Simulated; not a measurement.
# BaC₂: thermopower of holes and electrons

BaC₂ in the trigonal space group R3̄m, with a = 5.083 Å and c = 7.362 Å. The bands were computed in the unnamed code with PBEsol on 18 × 18 × 18 k-points. Transport follows from them with one relaxation time τ for all states and with bands that stay as they are when carriers are added.

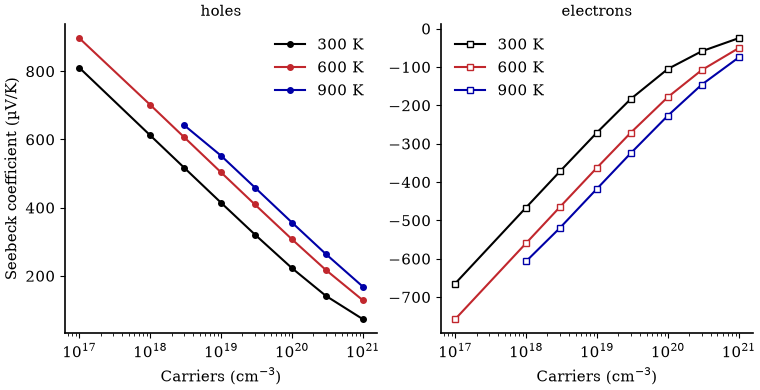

With 10²⁰ carriers per cm³ at 300 K, holes give 223 µV/K and electrons −105 µV/K. The larger value goes with the band edge that holds more states: the density-of-states masses at 300 K are 2.5 m_e for holes and 0.86 m_e for electrons, all valleys counted. Between 10¹⁸ and 10¹⁹ cm⁻³ |S| of holes falls by 198 µV/K, close to (k_B/e) ln 10 = 198 µV/K, the step per tenfold doping when carriers are few enough for Boltzmann statistics. From 10²⁰ to 10²¹ cm⁻³ |S| of holes falls by only 150 µV/K; at the heavier doping the Fermi level lies 0.15 eV inside the band. Heating from 300 to 900 K raises |S| at every doping shown. Hot, lightly doped points are missing where electrons and holes conduct together: their S depends on the gap, and PBEsol tends to make it too small. Whether BaC₂ takes this structure at room conditions isn't tested here.

Wall times in the study that this comes from, which may hold more runs than are used here (unnamed code, PBEsol, BaC2, 3 atoms, cutoff 420 eV), all on 2 threads of Arm Neoverse V2, shared host:

| run | k-mesh | dense mesh | runs | wall time |
| --- | --- | --- | --- | --- |
| SCF | 6×6×6 | – | 1 | 1.4 s |
| cell relaxation | 9×9×9 | – | 2 | 7.7 to 20 s each |
| SCF, dense-mesh levels and bands, from a saved state | 9×9×9 | 18×18×18 | 1 | 11 s |
| SCF and states at listed k-points, from a saved state | 9×9×9 | – | 1 | 4.1 s |
